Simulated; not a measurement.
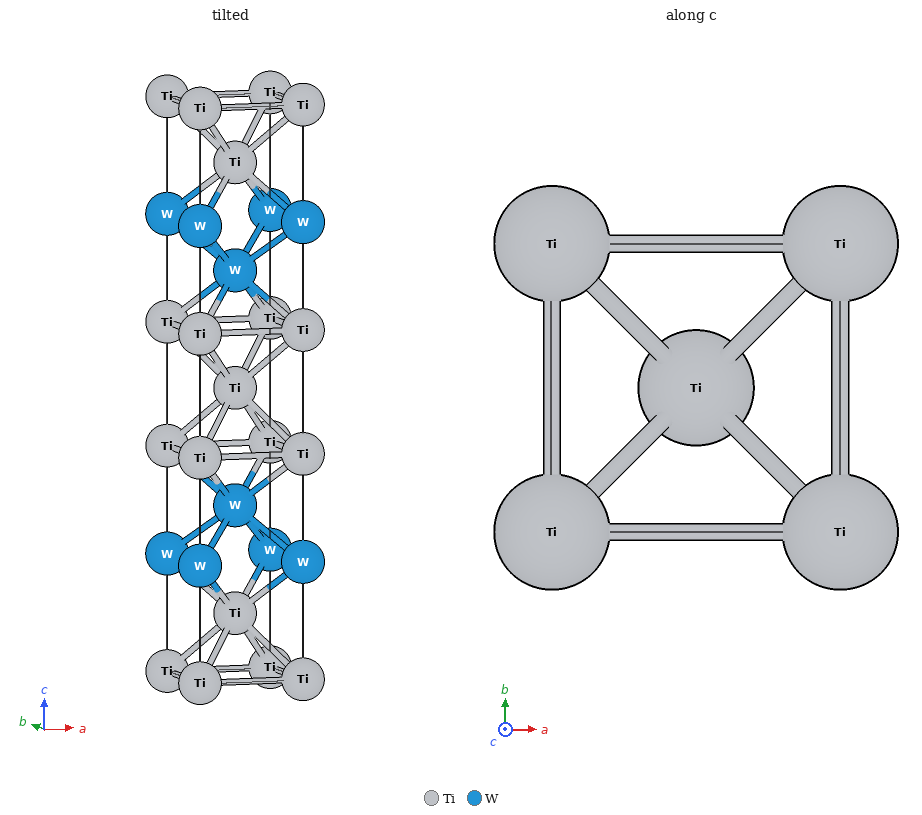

Ball-and-stick drawing of the structure, looking slightly off an axis and along the c axis. Lines trace the edges of the conventional unit cell. Cell: a = 3.15 Å, b = 3.15 Å, c = 16.86 Å, α = 90.00°, β = 90.00°, γ = 90.00°.

The structure comes from a structure type filled with these elements by a generator (whether the compound takes this form wasn't checked). Earlier steps of the study, as a rule a relaxation of our own, may have changed the cell and positions, so they can lie some per cent off the listed ones. A calculation with the program used it as input.

Q: Summary of the structure:

A: Formula: Ti₃W₂. The structure has I4/mmm (No. 139) symmetry and a body-centred tetragonal lattice. In the cell are 6 Ti, 4 W, which makes 2 formula units. Taking every contact within bonding distance, one finds Ti 12 and W 8. Not all metal-metal contacts are counted.

Method used: unnamed code, DFT PBE, scalar-relativistic, plane waves, PAW. It ran with plane-wave cutoff 420 eV, k-points about 0.18 Å⁻¹ apart, Gaussian smearing of 0.1 eV, no spin polarisation.

Q: How large a gap does the method give, if there is one?

A: A metal: bands cross the Fermi level.

Q: Give the Bader charge of each element.

A: Ti +0.07 to +0.69 e; W -0.73 e.

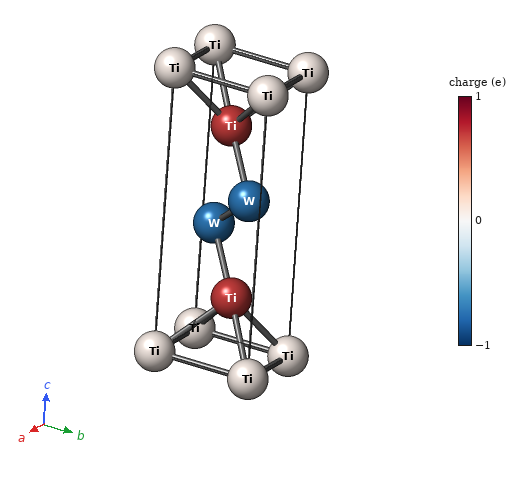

The atoms coloured by those charges. The run's cell of 5 atoms is drawn in a reduced setting, so axes and origin can differ from the first picture.

Q: Has the structure come to rest?

A: Yes. All forces vanish to within 0.01 eV/Å. The pressure is 0.0 GPa, close to zero.

Run time: the PBE single point behind this (5 atoms in its input) took 9.2 min on one thread of Intel Xeon at 2.5 GHz (Skylake/Cascade Lake), with a peak memory of 1.6 GiB. Launch command: `dft run input.yaml --threads 1 --pin off --max-ram 2560MiB --backend cpu --events-out ev --progress --plain --runs-dir out`. The host was shared, so the time is rough. The program was a development build.
